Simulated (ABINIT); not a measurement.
# SrCl2: electron–phonon self-energy of the band edges in ABINIT

Wanted: Fan–Migdal and Debye–Waller terms at the band edges of SrCl2, and their convergence with the wavevector mesh.

Method: DFT LDA, scalar-relativistic, plane waves, PseudoDojo norm-conserving pseudopotentials, in ABINIT 10.8.3.

**1. Starting point**

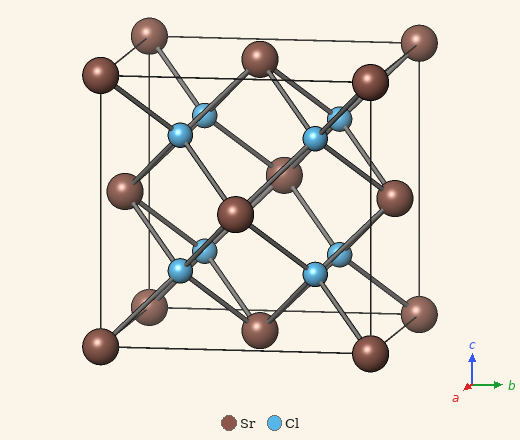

The starting structure, seen slightly off an axis (strontium brown, chlorine blue). This picture shows the conventional cell, with its axes. Some periodic images of atoms are drawn too.

**2. Relaxation**

Gaps and masses hang on the geometry, which is therefore relaxed at this level first.

Contents of relax.abi:

```
# relaxation
ionmov 2
optcell 2
ecutsm 0.5
dilatmx 1.08
ntime 40
tolmxf 2.0d-06
tolvrs 1.0d-14
prtwf 0
prtden 0
chksymtnons 0

# basis, mesh and filling
ecut 34.0
ngkpt 4 4 4
nshiftk 1
shiftk 0.0 0.0 0.0
istwfk *1
occopt 1
nband 12
nstep 100
diemac 9.0
prtebands 0
prtgsr 0

# cell and atoms
acell 9.322532752 9.322532752 9.322532752
rprim 
    -0.7071067812 0.0 0.7071067812
    0.0 0.7071067812 0.7071067812
    -0.7071067812 0.7071067812 0.0
ntypat 2
znucl 38 17
natom 3
typat 1 2 2
xred 
    0.0 0.0 0.0
    0.75 0.75 0.75
    0.25 0.25 0.25
pp_dirpath "./pseudo"
pseudos "Sr.upf, Cl.upf"
```

Started as:

```console
OMP_NUM_THREADS=1 mpirun -n 8 abinit relax.abi > relax.log
```

Numbers of over 12 decimals in the logs are rounded to 6 here.

What it wrote:

```text
- input  file    -> relax.abi
- output file    -> relax.abo
- root for input  files -> relaxi
- root for output files -> relaxo

 Symmetries : space group Fm -3 m (#225); Bravais cF (face-center cubic)
================================================================================
 Values of the parameters that define the memory need of the present run
     intxc =       0    ionmov =       2      iscf =       7    lmnmax =       6
[...]
0.04688    0.09375
           xangst      2.9604765009E-32  5.6999205109E-33  4.2144472303E-33
[...]
xcart      5.5944897888E-32  1.0771288705E-32  7.9641510374E-33
[...]
xred     -4.5727145865E-33  5.8124261735E-33 -4.1357513652E-33
                       7.5000000000E-01  7.5000000000E-01  7.5000000000E-01
                       2.5000000000E-01  2.5000000000E-01  2.5000000000E-01
            znucl       38.00000   17.00000

================================================================================
[key lines of the parts left out:]
pressure_GPa:  -3.9552E-04
Total energy (etotal) [Ha]= -6.73511634917582E+01
```

It took 17 s on 8 MPI ranks of Arm Neoverse V2, shared host; peak memory 0.1 GiB.

Relaxation path:

```csv
step,energy less that of the first step (eV),largest force (eV/Å),volume (Å³)
1,0.0000,0.0000,84.90
2,-0.0126,0.0000,84.15
3,-0.0599,0.0000,77.90
4,-0.0607,0.0000,78.64
5,-0.0607,0.0000,78.58
```

```
conventional cell, symmetrised  before  after  change
                         a (Å)   6.977  6.799  -2.5 %
                         b (Å)   6.977  6.799  -2.5 %
                         c (Å)   6.977  6.799  -2.5 %
              volume (Å³/atom)   28.30  26.19  -7.4 %
```

The relaxed structure:

```xyz
3
Lattice="-3.3995 0.0000 3.3995 0.0000 3.3995 3.3995 -3.3995 3.3995 0.0000" Properties=species:S:1:pos:R:3 pbc="T T T"
Sr    0.0000    0.0000    0.0000
Cl   -5.0993    5.0993    5.0993
Cl   -1.6998    1.6998    1.6998
```

This step gave:

- free energy: -1832.7185 eV
- volume per atom: 26.19 Å³
- pressure: -3.96e-4 GPa

The cell shrank by 7.4 % in volume.

**3. Ground state**

The ground state, with its potential written out for the Sternheimer part of the self-energy.

Contents of gs.abi:

```
# ground state
tolvrs 1.0d-16
prtden 1
prtwf 1

# basis, mesh and filling
ecut 34.0
ngkpt 4 4 4
nshiftk 1
shiftk 0.0 0.0 0.0
istwfk *1
occopt 1
nband 12
nstep 100
diemac 9.0
prtebands 0
prtgsr 0

# cell and atoms
acell 9.085186045 9.085186045 9.085186045
rprim 
    -0.7071067812 0.0 0.7071067812
    0.0 0.7071067812 0.7071067812
    -0.7071067812 0.7071067812 0.0
ntypat 2
znucl 38 17
natom 3
typat 1 2 2
xred 
    0.0 0.0 0.0
    0.75 0.75 0.75
    0.25 0.25 0.25
pp_dirpath "./pseudo"
pseudos "Sr.upf, Cl.upf"

prtpot 1
```

Started as:

```console
OMP_NUM_THREADS=1 mpirun -n 8 abinit gs.abi > gs.log
```

What it wrote:

```text
- input  file    -> gs.abi
- output file    -> gs.abo
- root for input  files -> gsi
- root for output files -> gso

 Symmetries : space group Fm -3 m (#225); Bravais cF (face-center cubic)
================================================================================
 Values of the parameters that define the memory need of the present run
     intxc =       0    ionmov =       0      iscf =       7    lmnmax =       6
     lnmax =       6     mgfft =      48  mpssoang =       3    mqgrid =    3001
[...]
0.04688    0.09375
           xangst      0.0000000000E+00  0.0000000000E+00  0.0000000000E+00
[...]
xcart      0.0000000000E+00  0.0000000000E+00  0.0000000000E+00
[...]
xred      0.0000000000E+00  0.0000000000E+00  0.0000000000E+00
                       7.5000000000E-01  7.5000000000E-01  7.5000000000E-01
                       2.5000000000E-01  2.5000000000E-01  2.5000000000E-01
            znucl       38.00000   17.00000

================================================================================
[key lines of the parts left out:]
pressure_GPa:  -6.7309E-03
```

Wall time 4.2 s (8 MPI ranks); peak memory 0.09 GiB.

This step gave:

* free energy: -1832.7186 eV
* pressure: -0.006731 GPa

The run ends at a pressure of -0.01 GPa.

**4. Phonons and first-order potentials**

Phonons and first-order potentials on the 4×4×4 mesh, with the field response for the long-range dipole terms.

Contents of dfpt.abi:

```
ndtset 9

# common to the responses
getwfk_filepath "gso_WFK"
nqpt 1
kptopt 3
rfphon 1
rfatpol 1 3
rfdir 1 1 1
tolvrs 1.0d-08
prtpot 1
prtwf 0
prepgkk 0

# d/dk
qpt1 0.0 0.0 0.0
kptopt1 2
rfphon1 0
rfelfd1 2
iscf1 -3
tolvrs1 0.0
tolwfr1 1.0d-18
prtwf1 1
prtpot1 0

# zone centre: displacements and field
qpt2 0.0 0.0 0.0
kptopt2 2
rfelfd2 3
getddk2 1

# the other wavevectors
qpt3 0.25 0.0 0.0
qpt4 0.5 0.0 0.0
qpt5 0.25 0.25 0.0
qpt6 0.5 0.25 0.0
qpt7 -0.25 0.25 0.0
qpt8 0.5 0.5 0.0
qpt9 -0.25 0.5 0.25
getwfq_filepath3 "gso_WFK"
getwfq_filepath4 "gso_WFK"
getwfq_filepath5 "gso_WFK"
getwfq_filepath6 "gso_WFK"
getwfq_filepath7 "gso_WFK"
getwfq_filepath8 "gso_WFK"
getwfq_filepath9 "gso_WFK"

# basis, mesh and filling
ecut 34.0
ngkpt 4 4 4
nshiftk 1
shiftk 0.0 0.0 0.0
istwfk *1
occopt 1
nband 12
nstep 100
diemac 9.0
prtebands 0
prtgsr 0

# cell and atoms
acell 9.085186045 9.085186045 9.085186045
rprim 
    -0.7071067812 0.0 0.7071067812
    0.0 0.7071067812 0.7071067812
    -0.7071067812 0.7071067812 0.0
ntypat 2
znucl 38 17
natom 3
typat 1 2 2
xred 
    0.0 0.0 0.0
    0.75 0.75 0.75
    0.25 0.25 0.25
pp_dirpath "./pseudo"
pseudos "Sr.upf, Cl.upf"
```

Started as:

```console
OMP_NUM_THREADS=1 mpirun -n 8 abinit dfpt.abi > dfpt.log
```

What it wrote:

```text
- input  file    -> dfpt.abi
- output file    -> dfpt.abo
- root for input  files -> dfpti
- root for output files -> dfpto

 DATASET    1 : space group Fm -3 m (#225); Bravais cF (face-center cubic)
================================================================================
 Values of the parameters that define the memory need for DATASET  1 (RF).
     intxc =       0      iscf =      -3    lmnmax =       6     lnmax =       6
     mgfft =      48  mpssoang =       3    mqgrid =    3001     natom =       3
[...]
[...]
                       outvars : Printing only first  50 k-points.
           xangst      0.0000000000E+00  0.0000000000E+00  0.0000000000E+00
[...]
xcart      0.0000000000E+00  0.0000000000E+00  0.0000000000E+00
[...]
xred      0.0000000000E+00  0.0000000000E+00  0.0000000000E+00
                       7.5000000000E-01  7.5000000000E-01  7.5000000000E-01
                       2.5000000000E-01  2.5000000000E-01  2.5000000000E-01
            znucl       38.00000   17.00000

================================================================================
```

It took 6.9 min on 8 MPI ranks; peak memory 0.15 GiB.

ε∞:

```
3.14 0.00 0.00
0.00 3.14 0.00
0.00 0.00 3.14
```

The ε∞ is isotropic, 3.14.

**5. Bands for the sum, n bands 26**

The sum over wavevectors needs wavefunctions at k + q, with a few empty bands.

Contents of nscf4_22.abi:

```
# bands on the mesh of the sum
iscf -2
getden_filepath "gso_DEN"
tolwfr 1.0d-16
nbdbuf 4
prtwf 1

# basis, mesh and filling
ecut 34.0
ngkpt 4 4 4
nshiftk 1
shiftk 0.0 0.0 0.0
istwfk *1
occopt 1
nband 26
nstep 100
diemac 9.0
prtebands 0
prtgsr 0

# cell and atoms
acell 9.085186045 9.085186045 9.085186045
rprim 
    -0.7071067812 0.0 0.7071067812
    0.0 0.7071067812 0.7071067812
    -0.7071067812 0.7071067812 0.0
ntypat 2
znucl 38 17
natom 3
typat 1 2 2
xred 
    0.0 0.0 0.0
    0.75 0.75 0.75
    0.25 0.25 0.25
pp_dirpath "./pseudo"
pseudos "Sr.upf, Cl.upf"
```

Started as:

```console
OMP_NUM_THREADS=1 mpirun -n 8 abinit nscf4_22.abi > nscf4_22.log
```

What it wrote:

```text
- input  file    -> nscf4_22.abi
- output file    -> nscf4_22.abo
- root for input  files -> nscf4_22i
- root for output files -> nscf4_22o

 Symmetries : space group Fm -3 m (#225); Bravais cF (face-center cubic)
================================================================================
 Values of the parameters that define the memory need of the present run
     intxc =       0    ionmov =       0      iscf =      -2    lmnmax =       6
     lnmax =       6     mgfft =      48  mpssoang =       3    mqgrid =    3001
[...]
wtk        0.01563    0.12500    0.06250    0.09375    0.37500    0.18750
                         0.04688    0.09375
           xangst      0.0000000000E+00  0.0000000000E+00  0.0000000000E+00
[...]
xcart      0.0000000000E+00  0.0000000000E+00  0.0000000000E+00
[...]
xred      0.0000000000E+00  0.0000000000E+00  0.0000000000E+00
                       7.5000000000E-01  7.5000000000E-01  7.5000000000E-01
                       2.5000000000E-01  2.5000000000E-01  2.5000000000E-01
            znucl       38.00000   17.00000

================================================================================
```

Run time: 5.2 s. Hardware: 8 MPI ranks; peak memory 0.07 GiB; 41 s of CPU time.

Numbers from this step:

| Property | Result |
| --- | --- |
| gap on the mesh of this run | 5.103 eV |

**6. The electron–phonon self-energy, k-mesh 4×4×4, fine mesh 4×4×4**

The Fan–Migdal and Debye–Waller terms at the band edges. High empty bands enter by the Sternheimer equation, and the divergence of polar coupling at the zone centre is integrated analytically.

Contents of eph_q4.abi:

```
# electron-phonon self-energy
optdriver 7
eph_task 4
getddb_filepath "merged_DDB"
getdvdb_filepath "merged_DVDB"
getwfk_filepath "nscf4_22o_WFK"
getpot_filepath "gso_POT"
ddb_ngqpt 4 4 4
eph_ngqpt_fine 4 4 4
eph_stern 1
eph_intmeth 1
zcut 0.01 eV
tmesh 0.0 100.0 9
gw_qprange 0
symsigma 1
eph_frohl_ntheta 12
nfreqsp 241
freqspmax 2.4 eV
prtphdos 0
mixprec 1
boxcutmin 1.1
tolwfr 1.0d-14

# basis, mesh and filling
ecut 34.0
ngkpt 4 4 4
nshiftk 1
shiftk 0.0 0.0 0.0
istwfk *1
occopt 1
nband 22
nstep 100
diemac 9.0
prtebands 0
prtgsr 0

# cell and atoms
acell 9.085186045 9.085186045 9.085186045
rprim 
    -0.7071067812 0.0 0.7071067812
    0.0 0.7071067812 0.7071067812
    -0.7071067812 0.7071067812 0.0
ntypat 2
znucl 38 17
natom 3
typat 1 2 2
xred 
    0.0 0.0 0.0
    0.75 0.75 0.75
    0.25 0.25 0.25
pp_dirpath "./pseudo"
pseudos "Sr.upf, Cl.upf"
```

Contents of mrgddb.in:

```
merged_DDB
merged
8
dfpto_DS2_DDB
dfpto_DS3_DDB
dfpto_DS4_DDB
dfpto_DS5_DDB
dfpto_DS6_DDB
dfpto_DS7_DDB
dfpto_DS8_DDB
dfpto_DS9_DDB
```

Contents of mrgdv.in:

```
merged_DVDB
merged
28
dfpto_DS2_POT1
dfpto_DS2_POT4
dfpto_DS3_POT1
dfpto_DS3_POT2
dfpto_DS3_POT4
dfpto_DS3_POT5
dfpto_DS4_POT1
dfpto_DS4_POT2
dfpto_DS4_POT4
dfpto_DS4_POT5
dfpto_DS5_POT1
dfpto_DS5_POT4
dfpto_DS6_POT1
dfpto_DS6_POT2
dfpto_DS6_POT3
dfpto_DS6_POT4
dfpto_DS6_POT5
dfpto_DS6_POT6
dfpto_DS7_POT1
dfpto_DS7_POT3
dfpto_DS7_POT4
dfpto_DS7_POT6
dfpto_DS8_POT1
dfpto_DS8_POT4
dfpto_DS9_POT1
dfpto_DS9_POT2
dfpto_DS9_POT4
dfpto_DS9_POT5
```

Started as:

```console
OMP_NUM_THREADS=1 mpirun -n 8 abinit eph_q4.abi > eph_q4.log
```

What it wrote:

```text
- input  file    -> eph_q4.abi
- output file    -> eph_q4.abo
- root for input  files -> eph_q4i
- root for output files -> eph_q4o

 Symmetries : space group Fm -3 m (#225); Bravais cF (face-center cubic)
================================================================================
 Values of the parameters that define the memory need of the present run
     intxc =       0    ionmov =       0      iscf =       7    lmnmax =       6
     lnmax =       6     mgfft =      30  mpssoang =       3    mqgrid =    3001
[...]
tmesh      0.00000000E+00  1.00000000E+02  9.00000000E+00
            typat      1  2  2
           xangst      0.0000000000E+00  0.0000000000E+00  0.0000000000E+00
[...]
xcart      0.0000000000E+00  0.0000000000E+00  0.0000000000E+00
[...]
xred      0.0000000000E+00  0.0000000000E+00  0.0000000000E+00
                       7.5000000000E-01  7.5000000000E-01  7.5000000000E-01
                       2.5000000000E-01  2.5000000000E-01  2.5000000000E-01
             zcut      3.67493222E-04 Hartree
            znucl       38.00000   17.00000

================================================================================
```

Wall time 3.7 s (8 MPI ranks); peak memory 0.1 GiB; 29 s of CPU time.

Bands 1 to 12 are filled. Self energy, by row:

```csv
T (K),k1,k2,k3,band,E_KS (eV),E_QP (eV),E_QP - E_KS (eV),Re Sigma(E_KS) (eV),Im Sigma(E_KS) (eV),Z,Fan-Migdal (eV),Debye-Waller (eV)
0,0.5,0.5,0,12,2.138,2.345,0.207,0.234,-0.001,0.883,-0.465,0.699
0,0.5,0.5,0,13,7.241,7.07,-0.171,-0.203,-0.002,0.841,-0.335,0.131
300,0.5,0.5,0,12,2.138,2.361,0.224,0.315,-0.004,0.71,-2.214,2.529
300,0.5,0.5,0,13,7.241,7.093,-0.148,-0.213,-0.005,0.697,-0.772,0.559
600,0.5,0.5,0,12,2.138,2.377,0.239,0.434,-0.008,0.551,-4.507,4.941
600,0.5,0.5,0,13,7.241,7.116,-0.126,-0.229,-0.01,0.548,-1.328,1.099
```

Non-adiabatic Allen-Heine-Cardona theory, fixed cell. The shift of the fundamental gap, on the mass shell by temperature:

```
temperature (K)  shift of the fundamental gap, on the mass shell (meV)
              0                                                   -437
            100                                                   -449
            200                                                   -486
            300                                                   -528
            400                                                   -572
            500                                                   -618
            600                                                   -663
            700                                                   -709
            800                                                   -755
```

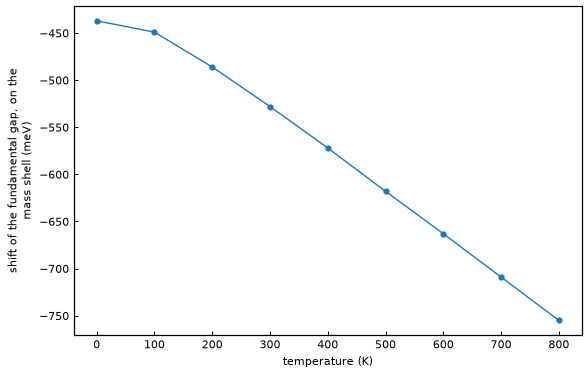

Shift of the fundamental gap, on the mass shell, plotted against temperature.

**7. Self-energy, k-mesh 8×8×8, fine mesh 8×8×8**

A denser mesh for the sum, with the potentials interpolated from the coarse one.

eph_q8.abi, as its differences from eph_q4.abi of step 6:

```diff
@@ -5,6 +5,6 @@
 getdvdb_filepath "merged_DVDB"
-getwfk_filepath "nscf4_22o_WFK"
+getwfk_filepath "nscf8_22o_WFK"
 getpot_filepath "gso_POT"
 ddb_ngqpt 4 4 4
-eph_ngqpt_fine 4 4 4
+eph_ngqpt_fine 8 8 8
 eph_stern 1
@@ -25,3 +25,3 @@
 ecut 34.0
-ngkpt 4 4 4
+ngkpt 8 8 8
 nshiftk 1
```

Started as:

```console
OMP_NUM_THREADS=1 mpirun -n 8 abinit eph_q8.abi > eph_q8.log
```

What it wrote:

```text
- input  file    -> eph_q8.abi
- output file    -> eph_q8.abo
- root for input  files -> eph_q8i
- root for output files -> eph_q8o

 Symmetries : space group Fm -3 m (#225); Bravais cF (face-center cubic)
================================================================================
 Values of the parameters that define the memory need of the present run
     intxc =       0    ionmov =       0      iscf =       7    lmnmax =       6
     lnmax =       6     mgfft =      30  mpssoang =       3    mqgrid =    3001
[...]
tmesh      0.00000000E+00  1.00000000E+02  9.00000000E+00
            typat      1  2  2
           xangst      0.0000000000E+00  0.0000000000E+00  0.0000000000E+00
[...]
xcart      0.0000000000E+00  0.0000000000E+00  0.0000000000E+00
[...]
xred      0.0000000000E+00  0.0000000000E+00  0.0000000000E+00
                       7.5000000000E-01  7.5000000000E-01  7.5000000000E-01
                       2.5000000000E-01  2.5000000000E-01  2.5000000000E-01
             zcut      3.67493222E-04 Hartree
            znucl       38.00000   17.00000

================================================================================
```

The job ended after 12 s (8 MPI ranks; peak memory 0.18 GiB; 97 s of CPU time).

Bands 1 to 12 are filled; E_QP and Z are left blank where the level sits near a pole and the linearised equation fails. Self energy, by row:

```
T (K)   k1   k2  k3  band  E_KS (eV)  E_QP (eV)  E_QP - E_KS (eV)  Re Sigma(E_KS) (eV)  Im Sigma(E_KS) (eV)      Z  Fan-Migdal (eV)  Debye-Waller (eV)
    0  0.5  0.5   0    12      2.138      2.262             0.124                0.164               -0.003  0.758           -0.549              0.713
    0  0.5  0.5   0    13      7.241      7.134            -0.107                -0.12               -0.001  0.893           -0.255              0.135
  300  0.5  0.5   0    12      2.138          -                 -                0.284               -0.014      -           -2.511              2.795
  300  0.5  0.5   0    13      7.241      7.129            -0.112               -0.147               -0.003  0.762           -0.771              0.624
  600  0.5  0.5   0    12      2.138          -                 -                0.469               -0.033      -           -5.002              5.471
  600  0.5  0.5   0    13      7.241       7.12            -0.121               -0.195               -0.006   0.62           -1.424              1.229
```

Non-adiabatic Allen-Heine-Cardona theory, fixed cell. Shift of the fundamental gap, on the mass shell against temperature:

| temperature (K) | shift of the fundamental gap, on the mass shell (meV) |
| --- | --- |
| 0 | -284 |
| 100 | -301 |
| 200 | -359 |
| 300 | -431 |
| 400 | -507 |
| 500 | -585 |
| 600 | -664 |
| 700 | -744 |
| 800 | -823 |

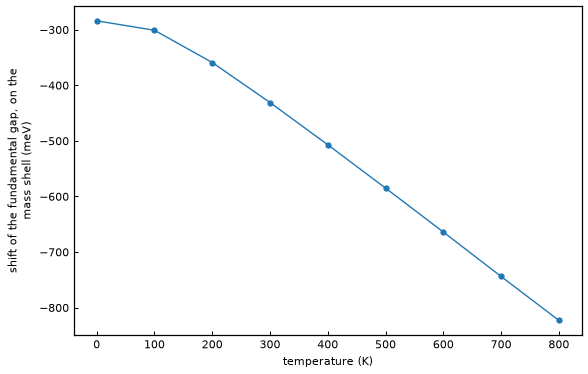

Shift of the fundamental gap, on the mass shell against temperature.

On the mass shell the zero-point shift moves by +153 meV from the mesh before.

[end of part 1 of 3]

[Launcher and loader lines and one remark on files are left out of these logs.]

[Logs are printed without paths, hosts, clocks, repeated set-up lines and the standing remarks that a program may print on its own settings, such as how far it seeks lower states.]

[Hosts, paths, dates, database ids (printed as entryN), source tags and the programs' standing remarks are cut or masked in the printed files.]
